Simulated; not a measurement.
**Run report: ReW15S32, geometry relaxation (part 1 of 3)**

System: ReW15S32 (defect cell, 48 atoms in the cell).
Method: DFT PBE+D3(BJ), scalar-relativistic, plane waves, PAW, spin-polarised.

The structure derives from a Materials Project entry. It belongs to a series of runs on one base structure; here: Re on a W site (c), charge +0, atoms relaxed at the host's cell, started again with a moment of 3 μB. Figures and captions count atoms from 1; the log counts them from 0 in places.

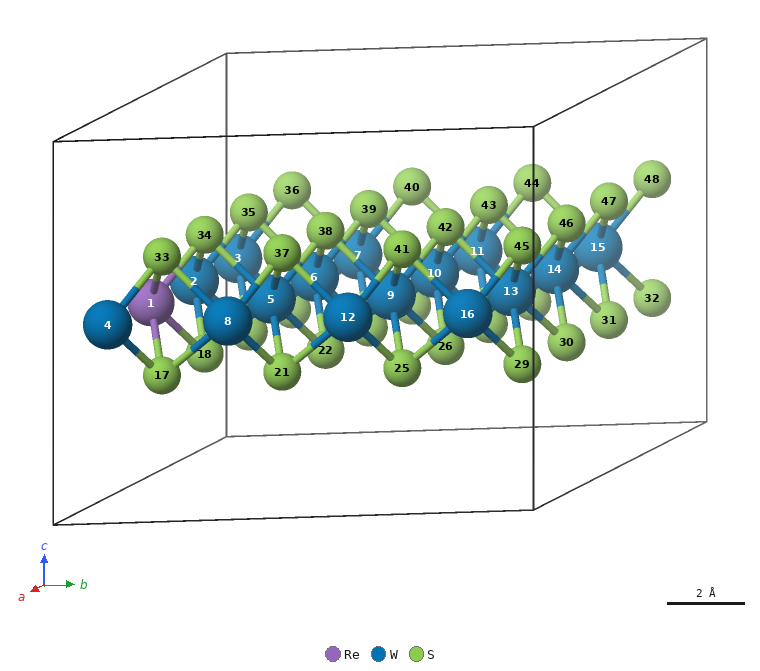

Figure 1. The structure as given in the input (ball-and-stick view of the cell of the calculation, with the vacuum cut short, seen slightly off an axis; atoms are numbered from 1 in the order of the input). An atom can appear more than once, as a periodic image. Near neighbours in the periodic cell (some may lie outside the picture): Re has 6 S at 2.39 Å; W has 6 S at 2.41 to 2.42 Å; S has 1 Re at 2.39 Å and 2 W at 2.42 Å; S has 3 W at 2.41 Å.

Input file:
```yaml
crystal:
  lattice:
    - [6.3194333852, -10.9455796982, 0.0]
    - [6.3194333852, 10.9455796982, 0.0]
    - [0.0, 0.0, 16.9394671916]
  atoms:
    - { symbol: Re, position: [0.6666666667, 0.0833333333, 0.0], spin: 3.0 }
    - { symbol: W, position: [0.4165138697, 0.0833130493, 0.0] }
    - { symbol: W, position: [0.1666599907, 0.0833199814, 0.0] }
    - { symbol: W, position: [0.9167991796, 0.0833130493, 0.0] }
    - { symbol: W, position: [0.6666869507, 0.3334861303, 0.0] }
    - { symbol: W, position: [0.4167788047, 0.3332211953, 0.0] }
    - { symbol: W, position: [0.1664423905, 0.3332211953, 0.0] }
    - { symbol: W, position: [0.9167991796, 0.3334861303, 0.0] }
    - { symbol: W, position: [0.6666800186, 0.5833400093, 0.0] }
    - { symbol: W, position: [0.4167788047, 0.5835576095, 0.0] }
    - { symbol: W, position: [0.1666599907, 0.5833400093, 0.0] }
    - { symbol: W, position: [0.9168014907, 0.5836029814, 0.0] }
    - { symbol: W, position: [0.6666869507, 0.8332008204, 0.0] }
    - { symbol: W, position: [0.4165138697, 0.8332008204, 0.0] }
    - { symbol: W, position: [0.1663970186, 0.8331985093, 0.0] }
    - { symbol: W, position: [0.9168014907, 0.8331985093, 0.0] }
    - { symbol: S, position: [0.8310129566, 0.1655064783, 0.9070804506] }
    - { symbol: S, position: [0.5844935217, 0.1655064783, 0.9070804506] }
    - { symbol: S, position: [0.3334102559, 0.1667908416, 0.9069012681] }
    - { symbol: S, position: [0.0833805857, 0.1667908416, 0.9069012681] }
    - { symbol: S, position: [0.8334284564, 0.4168569129, 0.9073011578] }
    - { symbol: S, position: [0.5832091584, 0.4165897441, 0.9069012681] }
    - { symbol: S, position: [0.3333333333, 0.4166666667, 0.9073015461] }
    - { symbol: S, position: [0.0833805857, 0.4165897441, 0.9069012681] }
    - { symbol: S, position: [0.8334928649, 0.6667464324, 0.9070491139] }
    - { symbol: S, position: [0.5832091584, 0.6666194143, 0.9069012681] }
    - { symbol: S, position: [0.3334102559, 0.6666194143, 0.9069012681] }
    - { symbol: S, position: [0.0832535676, 0.6667464324, 0.9070491139] }
    - { symbol: S, position: [0.8334284564, 0.9165715436, 0.9073011578] }
    - { symbol: S, position: [0.5844935217, 0.9189870434, 0.9070804506] }
    - { symbol: S, position: [0.3331430871, 0.9165715436, 0.9073011578] }
    - { symbol: S, position: [0.0832535676, 0.9165071351, 0.9070491139] }
    - { symbol: S, position: [0.8310129566, 0.1655064783, 0.0929195494] }
    - { symbol: S, position: [0.5844935217, 0.1655064783, 0.0929195494] }
    - { symbol: S, position: [0.3334102559, 0.1667908416, 0.0930987319] }
    - { symbol: S, position: [0.0833805857, 0.1667908416, 0.0930987319] }
    - { symbol: S, position: [0.8334284564, 0.4168569129, 0.0926988422] }
    - { symbol: S, position: [0.5832091584, 0.4165897441, 0.0930987319] }
    - { symbol: S, position: [0.3333333333, 0.4166666667, 0.0926984539] }
    - { symbol: S, position: [0.0833805857, 0.4165897441, 0.0930987319] }
    - { symbol: S, position: [0.8334928649, 0.6667464324, 0.0929508861] }
    - { symbol: S, position: [0.5832091584, 0.6666194143, 0.0930987319] }
    - { symbol: S, position: [0.3334102559, 0.6666194143, 0.0930987319] }
    - { symbol: S, position: [0.0832535676, 0.6667464324, 0.0929508861] }
    - { symbol: S, position: [0.8334284564, 0.9165715436, 0.0926988422] }
    - { symbol: S, position: [0.5844935217, 0.9189870434, 0.0929195494] }
    - { symbol: S, position: [0.3331430871, 0.9165715436, 0.0926988422] }
    - { symbol: S, position: [0.0832535676, 0.9165071351, 0.0929508861] }
  host:
    lattice:
      - [3.1597166926, 0.0, 0.0]
      - [-1.5798583463, 2.7363949246, 0.0]
      - [0.0, 0.0, 16.9394671916]
    atoms:
      - { symbol: W, position: [0.3333333333, 0.6666666667, 0.0] }
      - { symbol: S, position: [0.6666666667, 0.3333333333, 0.9069626205] }
      - { symbol: S, position: [0.6666666667, 0.3333333333, 0.0930373795] }
basis:
  ecutwfc: 420
  xc_grid: 2
kpoints:
  mp_grid: { grid: [1, 1, 1], shift: [0.0, 0.0, 0.0] }
hamiltonian:
  xc: pbe
  dispersion: d3bj
scf:
  occupations: { method: gaussian, width: 0.01 }
output:
  forces: true
  stress: false
  eigenvalues: true
  populations: true
  charged_corrections:
    defect_position: [0.66666667, 0.08333333, 0.0]
    epsilon: [[5.6101, 0.0, 0.0], [0.0, 5.6101, 0.0], [0.0, 0.0, 1.4325]]
magnetization:
  spin_polarized: true
relax:
  adjacent_minimum: "off"
  f_tol: 0.025
  max_steps: 45
```

Machine: 4 threads of Arm Neoverse N1, 16 GiB of memory available, shared host.

Command:
```bash
dft run input.yaml --threads 4 --pin off --max-ram 8192MiB --backend cpu --events-out ev --progress --plain --runs-dir out
```

The program's output:
```
Engine: dft, aarch64-unknown-linux-gnu
Pseudopotentials: kind: paw
Pseudopotential: Re, paw, valence charge 15, recommended cutoff 420 eV (normal), Re.paw
Pseudopotential: W, paw, valence charge 14, recommended cutoff 420 eV (normal), W.paw
Pseudopotential: S, paw, valence charge 6, recommended cutoff 420 eV (normal), S.paw
Functional definition: PBE
  parameter kappa = 0.804
  parameter beta = 0.06672455060314922
  exchange = pbe_x(kappa = kappa, mu = beta*pi^2/3)
  correlation = pbe_c(beta = beta)
Crystal: 48 atoms, lattice volume = 2343.401 Å³
Basis set: ecut = 420 eV, 45813 PW (Γ), exchange–correlation on 180×180×240 points (8 copies of the dense FFT grid, shifted against one another)
Bands: 258, of which v1, the nominal top of the filled ones, is band 209 counted from 1 (208 counted from 0)
Symmetry: 12 space group operations
Space group: P-6m2 (ITA 187), of the structure as read, at distance tolerance 1.3e-4 Å
Magnetic group: BNS 187.209 (UNI 1439), of the structure as read, at distance tolerance 1.3e-4 Å
k-points: 1
Non-local potential: Re, projectors of the file, l = 0: 3, l = 1: 2, l = 2: 2, l = 3: 1
Non-local potential: W, projectors of the file, l = 0: 3, l = 1: 2, l = 2: 2, l = 3: 1
Non-local potential: S, projectors of the file, l = 0: 2, l = 1: 2, l = 2: 2
PAW form: soft (Blöchl's): semilocal exchange-correlation on the pseudo side does not see the compensation charge
PAW one-centre angular grid: Re, 590 points (default); XC on 64 Gauss nodes
PAW one-centre angular grid: W, 590 points (default); XC on 64 Gauss nodes
PAW one-centre angular grid: S, 110 points (default); XC on 64 Gauss nodes
Initial density: superposition of atomic densities (neutral atoms: chi_scale 0, normalization atom)
Starting moments: Σ|m| = 3 μB on 1 of 48 sites
Initial wavefunctions: pseudopotential atomic-orbital guess
Functional: x = pbe(κ = 0.804, μ = 0.2195149727645171), c = pbe(β = 0.06672455060314922)
SCF iter   1: F=—  HF=-195564.480825 eV  |F-HF|=—  |Δ(HF+E_count)|=         —  Δρ=1.56e-2 (↑1.56e-2 ↓1.43e-2)  dr2=2.11e1  dr2_m=5.09e-1  M=1.000 μB ∫|m|=2.252 μB  β_m=0.30  ethr=3.10e-3  ⟨swp⟩=7.0  Hψ=2270  notcnv=0  defer=23
Mixer restart at iter 1: flushing history
preconditioner: auto → Resta (q_TF=auto, 2.046 Å⁻¹)  ε∞=3.2  [insulator: Δε(μ)=0.047 eV  Ē_g=8.720 eV  σ=0.010 eV  W_gap=1.00  n_scr=316 (ndim 8)  ℏωp=13.0 eV  f_vac=0.598  D(μ)=0.56/eV (n_scr^D=0)  ε∞_Penn≈3.2  vacuum switching on, ρ_ref=5.5e-3 e/Å³]
spin=Collinear: Resta preconditioning applied to the charge; magnetization (m = ρ↑ − ρ↓) channel mixes plain (no charge-response kernel on spin).
SCF iter   2: F=—  HF=-195560.605794 eV  |F-HF|=—  |Δ(HF+E_count)|=    3.88e0  Δρ=9.89e-3 (↑9.89e-3 ↓8.99e-3)  dr2=8.00e0  dr2_m=3.05e-1  M=1.000 μB ∫|m|=2.064 μB  β_m=0.49  ethr=3.10e-3  ⟨swp⟩=3.0  Hψ=911  notcnv=0  defer=66
SCF iter   3: F=—  HF=-195559.369766 eV  |F-HF|=—  |Δ(HF+E_count)|=    1.24e0  Δρ=4.09e-3 (↑3.94e-3 ↓4.09e-3)  dr2=1.21e0  dr2_m=9.20e-2  M=1.000 μB ∫|m|=1.704 μB  β_m=0.49  ethr=1.92e-3  ⟨swp⟩=3.0  Hψ=801  notcnv=0  defer=66
SCF iter   4: F=—  HF=-195559.534596 eV  |F-HF|=—  |Δ(HF+E_count)|=   1.65e-1  Δρ=2.05e-3 (↑1.57e-3 ↓2.05e-3)  dr2=1.72e-1  dr2_m=3.83e-2  M=1.000 μB ∫|m|=1.528 μB  β_m=0.69  ethr=2.90e-4  ⟨swp⟩=3.0  Hψ=859  notcnv=0  defer=88
SCF iter   5: F=—  HF=-195559.847603 eV  |F-HF|=—  |Δ(HF+E_count)|=         —  Δρ=1.71e-3 (↑1.41e-3 ↓1.71e-3)  dr2=3.82e-1  dr2_m=3.14e-2  M=1.000 μB ∫|m|=1.226 μB  β_m=0.69  ethr=4.13e-5  ⟨swp⟩=4.0  Hψ=923  notcnv=0  defer=88
SCF iter   6: F=—  HF=-195559.884135 eV  |F-HF|=—  |Δ(HF+E_count)|=   3.65e-2  Δρ=1.27e-3 (↑1.27e-3 ↓1.18e-3)  dr2=6.54e-1  dr2_m=1.20e-3  M=1.000 μB ∫|m|=1.172 μB  β_m=0.51  ethr=4.13e-5  ⟨swp⟩=4.0  Hψ=987  notcnv=0  defer=80
SCF iter   7: F=—  HF=-195559.819192 eV  |F-HF|=—  |Δ(HF+E_count)|=   6.49e-2  Δρ=4.39e-4 (↑4.39e-4 ↓4.06e-4)  dr2=4.77e-2  dr2_m=1.18e-3  M=1.000 μB ∫|m|=1.172 μB  β_m=0.76  ethr=4.13e-5  ⟨swp⟩=3.0  Hψ=733  notcnv=0  defer=80
SCF iter   8: F=—  HF=-195559.815070 eV  |F-HF|=—  |Δ(HF+E_count)|=   4.12e-3  Δρ=1.33e-4 (↑1.33e-4 ↓1.19e-4)  dr2=3.39e-3  dr2_m=1.92e-4  M=1.000 μB ∫|m|=1.162 μB  β_m=0.65  ethr=1.14e-5  ⟨swp⟩=2.0  Hψ=680  notcnv=0  defer=80
SCF iter   9: F=—  HF=-195559.814748 eV  |F-HF|=—  |Δ(HF+E_count)|=   3.22e-4  Δρ=5.71e-5 (↑5.71e-5 ↓3.52e-5)  dr2=2.73e-4  dr2_m=2.71e-5  M=1.000 μB ∫|m|=1.159 μB  β_m=0.63  ethr=8.13e-7  ⟨swp⟩=2.5  Hψ=816  notcnv=0  defer=80
SCF iter  10: F=—  HF=-195559.814826 eV  |F-HF|=—  |Δ(HF+E_count)|=   7.76e-5  Δρ=2.91e-5 (↑2.91e-5 ↓1.95e-5)  dr2=9.96e-5  dr2_m=4.50e-6  M=1.000 μB ∫|m|=1.158 μB  β_m=0.61  ethr=6.54e-8  ⟨swp⟩=2.0  Hψ=868  notcnv=0  defer=80
SCF iter  11: F=—  HF=-195559.814848 eV  |F-HF|=—  |Δ(HF+E_count)|=   2.19e-5  Δρ=1.00e-5 (↑1.00e-5 ↓8.10e-6)  dr2=9.83e-6  dr2_m=5.38e-7  M=1.000 μB ∫|m|=1.157 μB  β_m=0.60  ethr=2.39e-8  ⟨swp⟩=3.0  Hψ=983  notcnv=0  defer=80
SCF iter  12: F=—  HF=-195559.814847 eV  |F-HF|=—  |Δ(HF+E_count)|=   7.97e-7  Δρ=4.60e-6 (↑3.89e-6 ↓4.60e-6)  dr2=5.30e-6  dr2_m=7.57e-8  M=1.000 μB ∫|m|=1.157 μB  β_m=0.55  ethr=2.36e-9  ⟨swp⟩=11.5  Hψ=2774  notcnv=0
SCF iter  13: F=-195559.814844 eV  HF=-195559.814847 eV  |F-HF|=3.18e-6  |Δ(HF+E_count)|=   9.04e-8  Δρ=3.79e-6 (↑2.99e-6 ↓3.79e-6)  dr2=3.39e-6  dr2_m=2.28e-8  M=1.000 μB ∫|m|=1.157 μB  ethr=1.27e-9  ⟨swp⟩=4.0  Hψ=1213  notcnv=0
SCF 1 converged in 13 iterations: F = -195559.814844 eV  dr2 = 3.39e-6
  greatest PAW one-centre occupation: 1.000 electrons in one spin orbital (limit 2), on the Re atom at site 0 (counted from 0), in its partial waves of l = 0
relax step   1: F+E_penalty+E_count = -195559.81484351 eV  Δ(F+E_penalty+E_count) = +0.000e0 eV  max|allowed force component| = 1.549e-2 eV/Å  Δτ_max = 0.0000 Å  (13 SCF iters, dr2 threshold 1.56e-5 eV, accepted)
Initial density: handed on by an earlier stage of this run
Starting moments: Σ|m| = 3 μB on 1 of 48 sites; this step starts from the density that it was given
Initial wavefunctions: those handed on with the density
iter 1 solved again at ethr=3.73e-10 eV; its pass at ethr=3.10e-3 eV (dr2=1.55e-6 eV) is discarded
SCF iter   1: F=—  HF=-195559.814846 eV  |F-HF|=—  |Δ(HF+E_count)|=         —  Δρ=2.29e-6 (↑2.26e-6 ↓2.29e-6)  dr2=1.56e-6  dr2_m=2.10e-8  M=1.000 μB ∫|m|=1.157 μB  β_m=0.65  ethr=3.73e-10  ⟨swp⟩=1.0  Hψ=1204  notcnv=0
preconditioner: auto → Resta (q_TF=auto, 2.046 Å⁻¹)  ε∞=3.4  [insulator: Δε(μ)=0.155 eV  Ē_g=8.387 eV  σ=0.010 eV  W_gap=1.00  n_scr=316 (ndim 8)  ℏωp=13.0 eV  f_vac=0.608  D(μ)=0.00/eV (n_scr^D=0)  ε∞_Penn≈3.4  vacuum switching on, ρ_ref=5.1e-3 e/Å³]
spin=Collinear: Resta preconditioning applied to the charge; magnetization (m = ρ↑ − ρ↓) channel mixes plain (no charge-response kernel on spin).
SCF iter   2: F=—  HF=-195559.814847 eV  |F-HF|=—  |Δ(HF+E_count)|=   3.83e-7  Δρ=2.90e-6 (↑2.90e-6 ↓2.89e-6)  dr2=3.71e-6  dr2_m=7.04e-9  M=1.000 μB ∫|m|=1.157 μB  β_m=0.30  ethr=3.73e-10  ⟨swp⟩=2.0  Hψ=794  notcnv=0
SCF iter   3: F=—  HF=-195559.814846 eV  |F-HF|=—  |Δ(HF+E_count)|=   4.26e-7  Δρ=8.93e-7 (↑7.38e-7 ↓8.93e-7)  dr2=2.52e-8  dr2_m=9.32e-9  M=1.000 μB ∫|m|=1.157 μB  β_m=0.61  ethr=3.73e-10  ⟨swp⟩=2.0  Hψ=704  notcnv=0
SCF iter   4: F=—  HF=-195559.814846 eV  |F-HF|=—  |Δ(HF+E_count)|=   1.08e-7  Δρ=4.60e-7 (↑3.46e-7 ↓4.60e-7)  dr2=1.47e-8  dr2_m=2.23e-9  M=1.000 μB ∫|m|=1.157 μB  β_m=0.75  ethr=6.05e-12  ⟨swp⟩=3.5  Hψ=1208  notcnv=0
SCF iter   5: F=-195559.814846 eV  HF=-195559.814846 eV  |F-HF|=5.82e-9  |Δ(HF+E_count)|=   3.03e-8  Δρ=1.96e-7 (↑1.80e-7 ↓1.96e-7)  dr2=6.97e-9  dr2_m=1.04e-10  M=1.000 μB ∫|m|=1.157 μB  ethr=3.53e-12  ⟨swp⟩=1.0  Hψ=1582  notcnv=0
SCF 2 converged in 5 iterations: F = -195559.814846 eV  dr2 = 6.97e-9
relax step   2: F+E_penalty+E_count = -195559.81484634 eV  Δ(F+E_penalty+E_count) = -2.825e-6 eV  max|allowed force component| = 1.550e-2 eV/Å  Δτ_max = 0.0000 Å  (5 SCF iters, accepted)
```

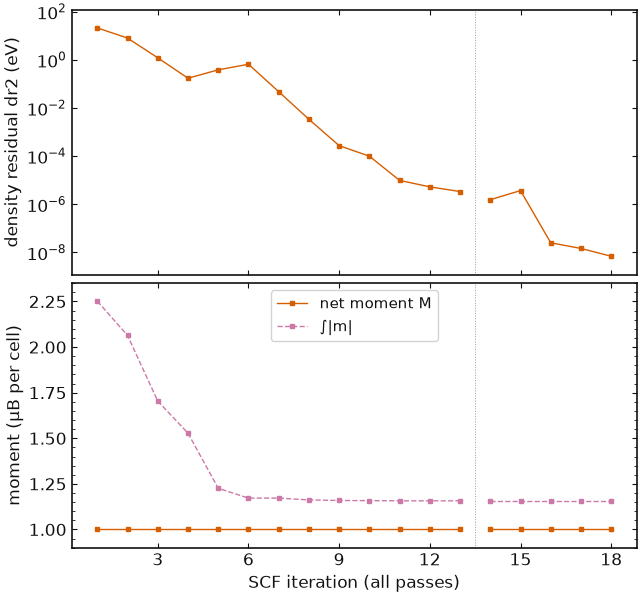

Figure 2. Convergence of the self-consistent field: density residual dr2 and magnetic moment against the SCF iteration. The dotted lines part the SCF passes of the relaxation: geometry steps, rejected trials and re-solves on a re-selected basis. The passes take 13 and 5 iterations. The net moment stays at 1.0 μB per cell.

```
SCF converged after 5 iterations
Magnetization: 1.0000 μB (209.0000 up, 208.0000 down)
Absolute magnetization: 1.1593 μB (∫|ρ↑−ρ↓|, with the PAW one-centre terms)
Spin contamination: 0.0021 ħ² per cell (⟨S²⟩ above its minimum at these occupations)
```
